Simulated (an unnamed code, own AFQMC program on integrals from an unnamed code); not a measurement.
# CH4Ge (singlet): AFQMC on the coupled-cluster ladder at distance Ge1–C2 = 2.823 Å, 6-31G, part 2 of 2

unnamed code, Gaussian basis, and an in-house AFQMC program on its integrals; all values are calculated; 6-31G, frozen cores.

### Step 11. Phaseless AFQMC, single-determinant trial on RHF

It reads the integrals that the CCSD(T) run on this determinant wrote.

On the command line:

```
afqmc ham --method phaseless --trial hf --walkers 120 --populations 1 --least-time 40 --time-step 0.005 --steps-per-block 20 --equilibration-blocks 160 --max-blocks 600 --target-error 0.00252 --factor-cut 1e-05 --seed 8224 --taylor-order 6
```

What it wrote:

```text
orbitals 31  electrons 6 6  factors 238 of 505
reference energy -2114.90246854 Eh
CCSD correlation -0.26836423 Eh in 15 cycles, weight of the determinant in the CISD state 0.6219
energy of the start -2114.902468 Eh
 block  time / (1/Eh)  mean weight  energy / Eh
     1     0.100  0.9994  -2114.934910
     2     0.200  0.9999  -2114.965896
     3     0.300  1.0021  -2114.976586
     4     0.400  0.9994  -2114.996547
     5     0.500  1.0015  -2115.014038
     6     0.600  1.0000  -2115.045733
     7     0.700  1.0019  -2115.061787
     8     0.800  0.9999  -2115.075129
     9     0.900  1.0012  -2115.091003
    10     1.000  1.0001  -2115.115735
    20     2.000  0.9995  -2115.136457
    39     3.900  0.9996  -2115.170818
    58     5.800  0.9993  -2115.136267
    77     7.700  0.9984  -2115.158795
    96     9.600  0.9974  -2115.200663
   115    11.500  1.0027  -2115.214238
   134    13.400  1.0023  -2115.173013
   153    15.300  1.0000  -2115.129791
   172    17.200  1.0009  -2115.086720
   191    19.100  1.0005  -2115.139320
   210    21.000  1.0013  -2115.218521
   229    22.900  1.0004  -2115.121017
   248    24.800  1.0006  -2115.154649
   267    26.700  0.9995  -2115.092624
   286    28.600  1.0007  -2115.161556
   305    30.500  0.9988  -2115.166405
   324    32.400  0.9996  -2115.122399
   343    34.300  0.9982  -2115.111566
   362    36.200  1.0001  -2115.104552
   381    38.100  1.0003  -2115.148446
   400    40.000  1.0022  -2115.179533
   419    41.900  1.0002  -2115.192487
   438    43.800  1.0009  -2115.199013
   457    45.700  1.0003  -2115.193052
   476    47.600  1.0004  -2115.235660
   495    49.500  1.0021  -2115.213862
   514    51.400  1.0020  -2115.218925
   533    53.300  0.9999  -2115.219220
   552    55.200  1.0008  -2115.116546
   571    57.100  1.0014  -2115.092066
   590    59.000  1.0004  -2115.114973
   609    60.900  1.0002  -2115.109243
   628    62.800  0.9998  -2115.196311
   647    64.700  0.9996  -2115.116215
   666    66.600  1.0010  -2115.176656
   685    68.500  0.9998  -2115.099002
   704    70.400  1.0007  -2115.146372
   723    72.300  0.9986  -2115.128146
   742    74.200  1.0003  -2115.080622
blocks merged  error / Eh  count
     1  0.001687  600
     2  0.002270  300
     4  0.002996  150
     8  0.003873  75
    16  0.005097  37
    32  0.006311  18
    64  0.006357  9
energy -2115.144777 +/- 0.006311 Eh
```

Energy -57556.0215 ± 0.1717 eV. Caveats: constraint bias not in the error; error above the target; other roots.

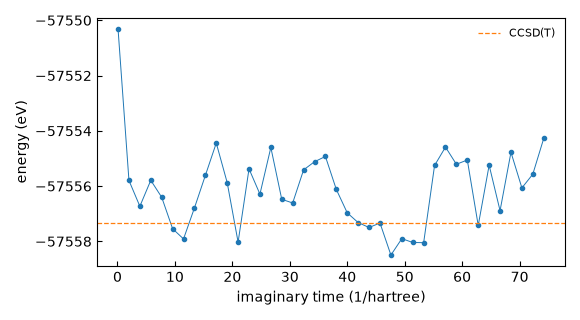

Block energies along the walk.

### Step 12. UHF

The input, in.yaml:

```yaml
crystal:
  periodic: [false, false, false]
  atoms:
    - {symbol: Ge, position_ang: [0.000000, 0.000000, 0.440630]}
    - {symbol: C, position_ang: [0.000000, 0.000000, -2.382370]}
    - {symbol: H, position_ang: [0.000000, 1.285282, 1.263615]}
    - {symbol: H, position_ang: [0.000000, -1.285282, 1.263615]}
    - {symbol: H, position_ang: [0.000000, 0.923283, -2.946983]}
    - {symbol: H, position_ang: [0.000000, -0.923283, -2.946983]}
basis:
  gaussian: {orbitals: 6-31G}
magnetization: {spin_polarized: true, initial_magnetization: 0}
hamiltonian: {xc: hf}
output: {orbitals: {seedname: orbitals}}
```

On the command line:

```
dft run in.yaml --threads 1 --pin off --events-out ev --progress --plain --max-ram 1382MiB
```

What it wrote:

```text
Functional definition: HF
  name "HF"
  cite "Fock, Z. Phys. 61, 126 (1930) doi:10.1007/BF01340294"
  parent pbe
  exchange = exact_x
  correlation = 0
505 factors; integrals over basis functions are off by at most 5.6e-4 eV
mean field evaluation 1: about -57544.3797 eV, gradient 2.4e1 eV
mean field evaluation 2: about -57544.3799 eV, gradient 2.4e1 eV
mean field evaluation 4: about -57549.3600 eV, gradient 3.2e0 eV
mean field evaluation 8: about -57549.4882 eV, gradient 4.5e-1 eV
mean field evaluation 16: about -57549.9440 eV, gradient 3.3e0 eV
mean field evaluation 32: about -57553.0975 eV, gradient 2.8e-2 eV
mean field evaluation 64: about -57547.2920 eV, gradient 4.0e0 eV
mean field evaluation 96: about -57546.0410 eV, gradient 2.5e0 eV
mean field evaluation 128: about -57552.9349 eV, gradient 1.9e0 eV
mean field -57553.09751601 eV, -2115.0373228226 hartree, gradient 2.3e-5 eV, S^2 1.674419; 3 other end points of the search recorded, 0 dependent functions left out
reference -57553.09751601 eV, -2115.0373228226 hartree; 21, 21 occupied and 25, 25 virtual orbitals, 505 factors
Total energy: -57553.09751601 eV, -2115.0373228226 hartree
```

Run time: 1.4 s. Hardware: 1 thread of Arm Neoverse V2, shared host.

From the report: ⟨S²⟩ of the determinant 1.674 (pure singlet: 0.00). The determinant is far from a pure spin state, so its energy mixes those of several spin states (harmless only where they are near-degenerate, as at dissociation).

### Step 13. CCSD(T) on UHF

in.yaml, as its differences from that of step 12:

```diff
@@ -12,3 +12,2 @@
 magnetization: {spin_polarized: true, initial_magnetization: 0}
-hamiltonian: {xc: hf}
-output: {orbitals: {seedname: orbitals}}
+correlation: {method: ccsd_t, electrons: outside_noble_gas, hamiltonian_folder: ham}
```

Same command.

What it wrote, cut to the lines that bear on the results:

```text
Functional definition: HF
  name "HF"
  cite "Fock, Z. Phys. 61, 126 (1930) doi:10.1007/BF01340294"
  parent pbe
[...]
505 factors; integrals over basis functions are off by at most 5.6e-4 eV
[...]
mean field -57553.09751601 eV, -2115.0373228226 hartree, gradient 2.2e-6 eV, S^2 1.674419; 11 other end points of the search recorded, 0 dependent functions left out
determinant -57553.09751601 eV, -2115.0373228226 hartree, with singles and doubles -57556.82648183 eV, -2115.1743597889 hartree
determinant -57551.86879756 eV, -2114.9921682524 hartree, with singles and doubles -57556.11107998 eV, -2115.1480692560 hartree
determinant -57551.68112388 eV, -2114.9852713720 hartree, with singles and doubles -57556.70296835 eV, -2115.1698207525 hartree
determinant -57551.20323942 eV, -2114.9677094421 hartree, with singles and doubles -57554.91641485 eV, -2115.1041661221 hartree
[...]
determinant -57551.68112388 eV, -2114.9852713720 hartree, with singles and doubles -57556.85434700 eV, -2115.1753838153 hartree
determinant -57549.42794405 eV, -2114.9024685406 hartree, with singles and doubles -57556.61262596 eV, -2115.1665007309 hartree
15 core orbitals not correlated: weight in the atoms' cores, before any rotation towards them, 0.998 or more for the frozen orbitals, at most 0.001 for the correlated occupied ones
reference -57553.09751601 eV, -2115.0373228226 hartree; 6, 6 occupied and 25, 25 virtual orbitals, 505 factors
second order -2.64937455 eV of doubles, -0.00000000 eV of singles
cycle   1  -3.78102925 eV  change   -3.8e-7 eV  update   4.6e-6
[...]
cycle   5  -3.78100703 eV  change    5.1e-6 eV  update   1.5e-6
perturbative correction -0.11095707 eV, -0.0040775970 hartree
WARN: the results are in doubt because among natural orbitals full CI differs from the method by -0.110 eV
Total energy: -57556.98948011 eV, -2115.1803498653 hartree
In doubt: among natural orbitals full CI differs from the method by -0.110 eV
```

It took 7 s on 1 thread of Arm Neoverse V2, shared host.

From the report: ⟨S²⟩ of the determinant 1.674 (pure singlet: 0.00); correlation -3.8920 eV; T1 0.053; largest double amplitude 0.18. The determinant is far from a pure spin state, so its energy mixes those of several spin states (harmless only where they are near-degenerate, as at dissociation). Mind the lines of doubt at the end of the log.

This run also writes the integrals to the folder ham.

### Step 14. CCSDT(Q) on UHF

in.yaml, as its differences from that of step 13:

```diff
@@ -12,2 +12,2 @@
 magnetization: {spin_polarized: true, initial_magnetization: 0}
-correlation: {method: ccsd_t, electrons: outside_noble_gas, hamiltonian_folder: ham}
+correlation: {method: ccsdt_q, electrons: outside_noble_gas}
```

Launched as before.

What it wrote, cut to the lines that bear on the results:

```text
Functional definition: HF
  name "HF"
  cite "Fock, Z. Phys. 61, 126 (1930) doi:10.1007/BF01340294"
  parent pbe
[...]
866 factors; integrals over basis functions are off by at most 6.1e-8 eV
[...]
mean field -57553.09777338 eV, -2115.0373322808 hartree, gradient 2.2e-6 eV, S^2 1.674422; 15 other end points of the search recorded, 0 dependent functions left out
determinant -57553.09777338 eV, -2115.0373322808 hartree, with singles and doubles -57556.82672912 eV, -2115.1743688769 hartree
determinant -57551.86908886 eV, -2114.9921789576 hartree, with singles and doubles -57556.11132009 eV, -2115.1480780798 hartree
determinant -57551.68142868 eV, -2114.9852825733 hartree, with singles and doubles -57556.70321255 eV, -2115.1698297267 hartree
determinant -57551.20366210 eV, -2114.9677249753 hartree, with singles and doubles -57554.91689077 eV, -2115.1041836119 hartree
[...]
determinant -57549.57502662 eV, -2114.9078737255 hartree, with singles and doubles -57556.54264150 eV, -2115.1639288492 hartree
determinant -57549.42821203 eV, -2114.9024783886 hartree, with singles and doubles -57556.61283528 eV, -2115.1665084231 hartree
15 core orbitals not correlated: weight in the atoms' cores, before any rotation towards them, 0.998 or more for the frozen orbitals, at most 0.001 for the correlated occupied ones
reference -57553.09777338 eV, -2115.0373322808 hartree; 6, 6 occupied and 25, 25 virtual orbitals, 866 factors
second order -2.64942348 eV of doubles, -0.00000000 eV of singles
cycle   1  -3.21399492 eV  change   -5.6e-1 eV  update   7.4e-2
[...]
cycle  38  -3.99154160 eV  change   -1.2e-6 eV  update   6.3e-7
perturbative correction -0.02261403 eV, -0.0008310504 hartree
WARN: the results are in doubt because among natural orbitals full CI differs from the method by -0.083 eV
Total energy: -57557.11192901 eV, -2115.1848497795 hartree
In doubt: among natural orbitals full CI differs from the method by -0.083 eV
```

Wall time 29 s (1 thread of Arm Neoverse V2, shared host).

From the report: ⟨S²⟩ of the determinant 1.674 (pure singlet: 0.00); correlation -4.0142 eV; T1 0.071; largest double amplitude 0.34. The determinant is far from a pure spin state, so its energy mixes those of several spin states (harmless only where they are near-degenerate, as at dissociation). The program marks this result as in doubt; its last lines say why.

### Step 15. Phaseless AFQMC, CISD trial on UHF

It reads the integrals that the CCSD(T) run on this determinant wrote.

On the command line:

```
afqmc ham --method phaseless --trial cisd --walkers 60 --populations 1 --least-time 40 --time-step 0.005 --steps-per-block 50 --equilibration-blocks 40 --max-blocks 300 --target-error 0.00084 --factor-cut 1e-05 --start spin_pure --seed 3142 --release-times 0.24,0.51,0.99,1.62,2.4 --release-step 0.03 --release-every 4 --taylor-order 6
```

What it wrote:

```text
orbitals 31  electrons 6 6  factors 238 of 505
reference energy -2115.03732282 Eh
CCSD correlation -0.13894919 Eh in 22 cycles, weight of the determinant in the CISD state 0.7898
energy of the start -2115.136433 Eh
 block  time / (1/Eh)  mean weight  energy / Eh
     1     0.250  0.9989  -2115.152052
     2     0.500  1.0009  -2115.164284
     3     0.750  1.0009  -2115.172600
     4     1.000  1.0002  -2115.182518
     5     1.250  1.0012  -2115.182203
     6     1.500  1.0005  -2115.179721
     7     1.750  1.0000  -2115.176530
     8     2.000  1.0005  -2115.183663
     9     2.250  0.9991  -2115.180378
    10     2.500  0.9976  -2115.187793
    11     2.750  1.0009  -2115.182326
    16     4.000  0.9979  -2115.181616
    21     5.250  1.0006  -2115.184662
    26     6.500  0.9992  -2115.190967
    31     7.750  0.9986  -2115.181076
    36     9.000  0.9999  -2115.188180
    41    10.250  1.0007  -2115.191191
    46    11.500  1.0004  -2115.189236
    51    12.750  1.0005  -2115.183230
    56    14.000  0.9997  -2115.178767
    61    15.250  0.9999  -2115.178694
    66    16.500  1.0014  -2115.191512
    71    17.750  0.9984  -2115.192914
    76    19.000  0.9980  -2115.193871
    81    20.250  0.9998  -2115.193118
    86    21.500  1.0008  -2115.189921
    91    22.750  0.9996  -2115.185854
    96    24.000  0.9992  -2115.184973
   101    25.250  1.0023  -2115.182716
   106    26.500  1.0013  -2115.180541
   111    27.750  1.0004  -2115.181913
   116    29.000  0.9998  -2115.189432
   121    30.250  1.0018  -2115.186175
   126    31.500  0.9990  -2115.195725
   131    32.750  1.0018  -2115.194147
   136    34.000  1.0019  -2115.190466
   141    35.250  0.9992  -2115.184944
   146    36.500  1.0005  -2115.188744
   151    37.750  1.0005  -2115.185861
   156    39.000  0.9999  -2115.181163
   161    40.250  1.0002  -2115.184746
   166    41.500  1.0001  -2115.185411
   171    42.750  0.9984  -2115.187109
   176    44.000  0.9989  -2115.175482
   181    45.250  1.0003  -2115.188825
   186    46.500  0.9986  -2115.179538
   191    47.750  1.0006  -2115.185991
   196    49.000  0.9999  -2115.187967
   201    50.250  1.0003  -2115.183312
   206    51.500  0.9997  -2115.180108
blocks merged  error / Eh  count
     1  0.000407  170
     2  0.000537  85
     4  0.000674  42
     8  0.000840  21
    16  0.001098  10
released: time / (1/Eh)  energy / Eh  error  mean overlap
  0.24  -2115.186215  0.000742  0.9931
  0.51  -2115.187733  0.000683  0.9780
  0.99  -2115.187875  0.000757  0.9797
  1.62  -2115.188118  0.001062  0.9785
  2.40  -2115.188249  0.001154  0.9849
energy -2115.186039 +/- 0.000840 Eh
```

Hardware: 1 thread of Arm Neoverse V2, shared host.

Energy -57557.1443 ± 0.0229 eV. Caveats: constraint bias not in the error; large difference. The error still grows with block length (0.0183 to 0.0299 eV), so the bar may be too small.

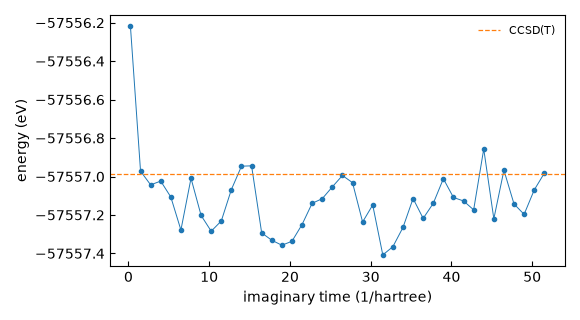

Block energies along the walk.

### Step 16. Phaseless AFQMC, single-determinant trial on UHF

It reads the integrals that the CCSD(T) run on this determinant wrote.

On the command line:

```
afqmc ham --method phaseless --trial hf --walkers 120 --populations 1 --least-time 40 --time-step 0.005 --steps-per-block 20 --equilibration-blocks 160 --max-blocks 600 --target-error 0.00252 --factor-cut 1e-05 --start spin_pure --seed 8224 --taylor-order 6
```

What it wrote:

```text
orbitals 31  electrons 6 6  factors 238 of 505
reference energy -2115.03732282 Eh
CCSD correlation -0.13894919 Eh in 22 cycles, weight of the determinant in the CISD state 0.7898
energy of the start -2115.051209 Eh
 block  time / (1/Eh)  mean weight  energy / Eh
     1     0.100  0.9994  -2115.075435
     2     0.200  0.9996  -2115.097003
     3     0.300  1.0017  -2115.104641
     4     0.400  0.9994  -2115.120466
     5     0.500  1.0013  -2115.129317
     6     0.600  0.9993  -2115.143674
     7     0.700  1.0014  -2115.156783
     8     0.800  1.0001  -2115.159345
     9     0.900  1.0012  -2115.169060
    10     1.000  0.9990  -2115.166483
    15     1.500  1.0019  -2115.174314
    29     2.900  0.9996  -2115.178886
    43     4.300  1.0012  -2115.219739
    57     5.700  0.9989  -2115.204465
    71     7.100  0.9992  -2115.174729
    85     8.500  0.9988  -2115.189640
    99     9.900  1.0012  -2115.220355
   113    11.300  1.0019  -2115.177630
   127    12.700  0.9997  -2115.190719
   141    14.100  1.0003  -2115.188621
   155    15.500  0.9997  -2115.198543
   169    16.900  0.9992  -2115.196365
   183    18.300  1.0009  -2115.198249
   197    19.700  0.9996  -2115.204925
   211    21.100  1.0006  -2115.178846
   225    22.500  0.9996  -2115.191281
   239    23.900  1.0006  -2115.220084
   253    25.300  1.0010  -2115.142360
   267    26.700  0.9995  -2115.167939
   281    28.100  0.9982  -2115.205399
   295    29.500  0.9992  -2115.189971
   309    30.900  1.0008  -2115.195892
   323    32.300  0.9992  -2115.190261
   337    33.700  1.0025  -2115.174285
   351    35.100  1.0001  -2115.181521
   365    36.500  0.9998  -2115.196821
   379    37.900  0.9998  -2115.196811
   393    39.300  1.0019  -2115.188379
   407    40.700  1.0014  -2115.187984
   421    42.100  1.0001  -2115.189614
   435    43.500  1.0000  -2115.181148
   449    44.900  1.0010  -2115.173169
   463    46.300  0.9996  -2115.195159
   477    47.700  0.9981  -2115.194549
   491    49.100  1.0005  -2115.186905
   505    50.500  1.0001  -2115.203408
   519    51.900  1.0002  -2115.196616
   533    53.300  0.9994  -2115.194610
   547    54.700  0.9996  -2115.181889
blocks merged  error / Eh  count
     1  0.000650  400
     2  0.000883  200
     4  0.001149  100
     8  0.001378  50
    16  0.001391  25
    32  0.001801  12
energy -2115.188929 +/- 0.001391 Eh
```

Hardware: 1 thread of Arm Neoverse V2, shared host.

Energy -57557.2229 ± 0.0379 eV. Caveats: constraint bias not in the error; large difference.

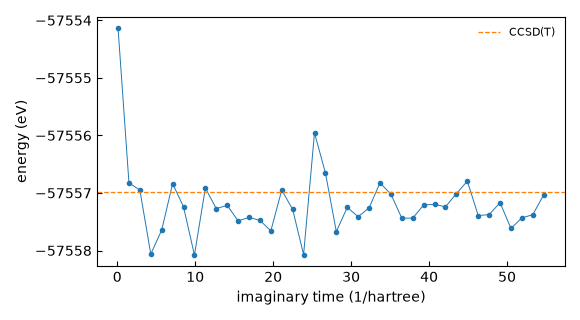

Block energies along the walk.

### Step 17. AFQMC on the ladder

On the RHF determinant, counted from CCSD(T) (a yardstick, not exact):

```tsv
level	energy (eV)	from CCSD(T) (kcal/mol)	statistical error (kcal/mol)
HF	-57549.4279	+182.37	
MP2	-57555.7657	+36.22	
CCSD	-57556.7305	+13.97	
CCSD(T)	-57557.3362	0.00	
Phaseless AFQMC, CISD trial, step 0.005, 60 walkers	-57557.0627	+6.31	1.29
Phaseless AFQMC, single-determinant trial, step 0.005, 120 walkers	-57556.0215	+30.32	3.96
```

On the UHF determinant, counted from CCSD(T) (a yardstick, not exact):

```tsv
level	energy (eV)	from CCSD(T) (kcal/mol)	statistical error (kcal/mol)
HF	-57553.0975	+89.75	
MP2	-57555.7469	+28.65	
CCSD	-57556.8785	+2.56	
CCSD(T)	-57556.9895	0.00	
Phaseless AFQMC, CISD trial, step 0.005, 60 walkers	-57557.1443	-3.57	0.53
Phaseless AFQMC, single-determinant trial, step 0.005, 120 walkers	-57557.2229	-5.38	0.87
```

The functionals' totals stand on their own zeros and serve differences with other points: PBE -57594.404 eV; r2SCAN -57603.536 eV; PBE0 -57596.124 eV; B3LYP -57606.111 eV; wB97M-V -57600.367 eV; B2PLYP -57591.147 eV.

### Step 18. Results

The summary covers parts 1 to 2.

| quantity | value |
| --- | --- |
| Phaseless AFQMC, CISD trial on RHF from CCSD(T) | +6.31 ± 1.29 kcal/mol |
| Phaseless AFQMC, single-determinant trial on RHF from CCSD(T) | +30.32 ± 3.96 kcal/mol |
| Phaseless AFQMC, CISD trial on UHF from CCSD(T) | -3.57 ± 0.53 kcal/mol |
| Phaseless AFQMC, single-determinant trial on UHF from CCSD(T) | -5.38 ± 0.87 kcal/mol |

On RHF the phaseless walk with the CISD trial lies +6.31 kcal/mol from CCSD(T), 5 times its error bar. A single-determinant trial moves the result by +24.01 kcal/mol. On UHF the phaseless walk with the CISD trial lies -3.57 kcal/mol from CCSD(T), 7 times its error bar. Error bars are statistical and leave out the constraint, the time step and what remains of the start.
